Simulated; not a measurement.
# Where V_O puts its levels in the gap of SnO2 (P4_2/mnm), part 2 of 2

Wanted: the transition levels of a vacancy in SnO2 (P4_2/mnm), from a cell of 36 host atoms with 1 O taken out.

Place-levels on r2SCAN runs: charge-transition levels and formation energies with image-charge correction and potential alignment at the atomic sites; PAW set soft_1.

So far. Step 3 (place-levels, r2SCAN): The host's formation energy from the elements is -1.867 eV per atom; it sets how far the chemical potentials can move.

## (3) place-levels, r2SCAN (continued)

Limit set by the element alone; other compounds of these elements are not counted. Chemical potentials from the elements' reference states: O 0.00 eV, Sn -5.60 eV. Formation energy by charge state (O-rich; gap 1.80 eV):

| charge | at valence top (eV) | at conduction bottom (eV) | correction included (eV) |
| --- | --- | --- | --- |
| +2 | 2.11 | 5.70 | 0.77 |
| +1 | 3.19 | 4.98 | 0.10 |
| 0 | 4.62 | 4.62 | 0.00 |
| −1 | 6.63 | 4.84 | -1.10 |

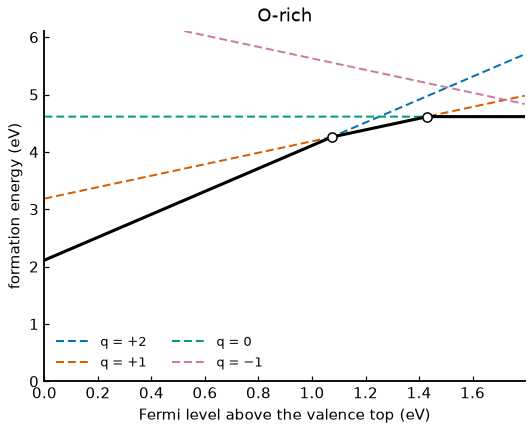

Formation energy against Fermi level; the thick line follows the lowest charge state and circles mark the transition levels.

Limit set by the element alone; other compounds of these elements are not counted. Chemical potentials from the elements' reference states: Sn 0.00 eV, O -2.80 eV. Formation energy by charge state (Sn-rich; gap 1.80 eV):

```csv
charge,at valence top (eV),at conduction bottom (eV),correction included (eV)
+2,-0.69,2.90,0.77
+1,0.38,2.18,0.10
0,1.81,1.81,0.00
−1,3.83,2.03,-1.10
```

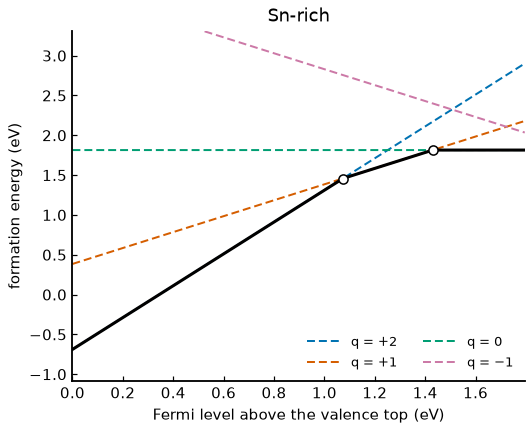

Formation energy against Fermi level; the thick line follows the lowest charge state and circles mark the transition levels.

Charge transition levels, in eV, zero at the valence-band top of the host:

```csv
,conduction bottom,valence top
V_O,1.80,0.00
```

```csv
,level,energy (eV)
V_O,(+2/+1),1.07
V_O,(+1/0),1.43
V_O,(0/−1),2.02
```

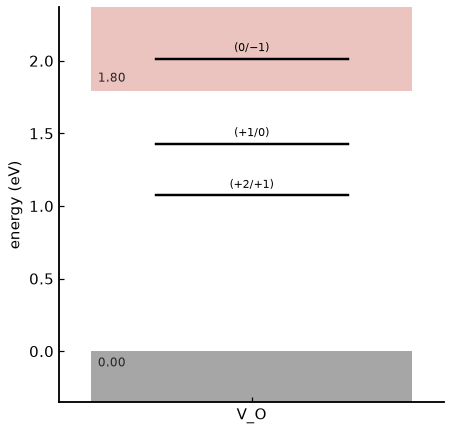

Charge transition levels. Shaded: valence and conduction bands.

## (4) Effect of the sampling

The relaxations' own energies give the levels at their sampling, for comparison.

File levels.relax_mesh.yaml:

```yaml
host:
  run: host.relax.run
  levels_from: { run: edges.relax.run }
states: [qm1_M1.relax.run, q0.relax.run, qp1_M1.relax.run, qp2.relax.run]
chemical_potentials:
  O:
    energy: -565.989614
    dataset: <sha256 of the dataset>
```

Launch:

```console
> dft place-levels levels.relax_mesh.yaml -- --threads 4 --pin off --max-ram 7536MiB
```

The log of the run:

```text
(+2/+1) 1.077 eV above the valence edge, 0.718 eV under the conduction edge
(+1/0) 1.433 eV above the valence edge, 0.362 eV under the conduction edge
[...]
formation energy of charge +2: +2.103 eV with the Fermi level at the valence edge
formation energy of charge +1: +3.180 eV with the Fermi level at the valence edge
formation energy of charge 0: +4.613 eV with the Fermi level at the valence edge
formation energy of charge -1: +6.636 eV with the Fermi level at the valence edge
  edges by r2scan of host.levels_from (edges.relax.run), its mesh sampled to repeats of 28.55 Å (the valence edge +0.291 eV and the conduction edge -1.541 eV from those of the host's own run), gap 1.795 eV; the host is sampled to repeats of 9.52 Å
[... the lines on each state left out ...]
```

Elapsed: 0.11 s, on 4 threads of Arm Neoverse V2, shared host.

Levels between neighbouring charges, in eV above the valence top:

```
                        gap (eV)  (+2/+1)  (+1/0)  (0/−1)
one point at (¼, ¼, ¼)      1.80     1.08    1.43    2.02
  a 2×2×2 shifted mesh      1.80     1.07    1.43    2.02
```

Going from one point at (¼, ¼, ¼) to a 2×2×2 shifted mesh moves the levels that carry no band-filling term by up to 0.00 eV and formation energies against the elements by up to 0.01 eV; band-filling terms, which differ between samplings, are in these energies.

## (5) What came out

```json
{
 "gap of the host": "1.80 eV (r2SCAN)",
 "level (plus 2/plus 1)": "1.07 eV above the valence top",
 "level (plus 1/0)": "1.43 eV above the valence top",
 "level (0/minus 1)": "2.02 eV above the valence top, past the conduction bottom (3.46 eV above the valence top without the band-filling term)",
 "lowest of the charges placed, just above the valence top (0.02 eV)": "+2",
 "lowest of the charges placed, just below the conduction bottom (0.02 eV)": "0",
 "lowest formation energy at mid-gap of the charges run, O-rich": "3.91 eV",
 "lowest formation energy at mid-gap of the charges run, Sn-rich": "1.11 eV"
}
```

Of the charges placed (−1, 0, +1 and +2), the lowest changes at 1.07 eV (+2/+1) and 1.43 eV (+1/0) above the valence top, in a gap of 1.80 eV. Charges above +2 were not placed, so these runs say nothing of levels that involve them. States placed: +2 at 0 μB; +1 at 1 μB; 0 at 0 μB; −1 at 1 μB. Other spin states or structures, where not listed, weren't placed. The program finds carriers beyond a band edge of the host and adds a band-filling term at charge −1 (-1.45 eV); steps to such a charge show no bound level, and a defect level inside a band would be read the same way. Going from one point at (¼, ¼, ¼) to a 2×2×2 shifted mesh moves the levels that carry no band-filling term by up to 0.00 eV and formation energies against the elements by up to 0.01 eV; band-filling terms, which differ between samplings, are in these energies. The program doubts the alignment of potentials for at least one state, a sign that the cell is small. Limits: the images are only 6.7 Å apart; r2SCAN makes the gap too small and tends to spread out bound carriers; where a gas molecule sets a chemical potential or the host's formation energy, its binding is uncorrected; spin–orbit coupling, which can matter with heavy atoms, is left out; force components of up to 0.19 eV/Å remain in a run at the final settings.

Computed beside measured:

| quantity | measured | r2SCAN |
| --- | --- | --- |
| band gap (least gap of the host) (eV) | 3.6 | 1.80 (-1.80 eV) |

Measured values from pmc:11656248 (2024).

Verdict: The band gap is off by -1.80 eV. Local and semilocal functionals usually give gaps below the measured ones. Spin-orbit coupling, left out here, can change the gap with such heavy elements. Zero-point and thermal motion shift the measured gap.

[Logs are printed without paths, hosts, clocks, repeated set-up lines and the standing remarks that a program may print on its own settings, such as how far it seeks lower states.]

[Hosts, paths, dates, database ids (printed as entryN), source tags and the programs' standing remarks are cut or masked in the printed files.]

[Where a table of states has a column of steps, it counts the stored structures, which are thinned; the runs took as many ionic steps or more.]

[A defect's name tells the site on which it was built; relaxed atoms can leave that site.]

[For some hosts the program warned that the k-mesh of the response run may be too coarse for force constants and the static dielectric constant; such warnings are not shown here.]
